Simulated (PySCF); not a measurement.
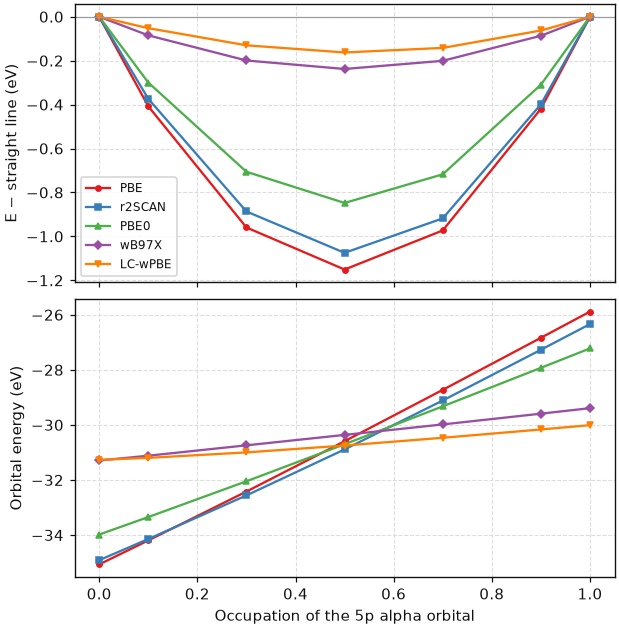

One 5p alpha orbital of I²⁺ ([Kr] 4d¹⁰ 5s² 5p³) is emptied in steps. The plot gives the energy less the straight line between the integer ends; the lower panel gives the orbital energy. PySCF, jorge-DZP-DKH, spin-free X2C-1e, unrestricted single determinants, no spin-orbit coupling.

**What do the curves say about each method?**

PBE: convex (delocalisation error), largest departure −1.2 eV, removal energy 30.55 eV, orbital energy from −25.9 eV when full to −35.1 eV when empty; r2SCAN: convex (delocalisation error), largest departure −1.1 eV, removal energy 30.79 eV, orbital energy from −26.3 eV when full to −34.9 eV when empty; PBE0: convex (delocalisation error), largest departure −0.85 eV, removal energy 30.67 eV, orbital energy from −27.2 eV when full to −34.0 eV when empty; wB97X: convex (delocalisation error), largest departure −0.24 eV, removal energy 30.36 eV, orbital energy from −29.4 eV when full to −31.3 eV when empty; LC-wPBE: convex (delocalisation error), largest departure −0.16 eV, removal energy 30.71 eV, orbital energy from −30.0 eV when full to −31.3 eV when empty. The measured removal energy is 29.57 eV. The exact energy is a straight line between whole electron numbers.

Cost: 5 timed runs behind this needed 5.6 to 11 s of wall time each (median 7.3 s), on one thread of Arm Neoverse V2. The hosts were shared with other jobs.
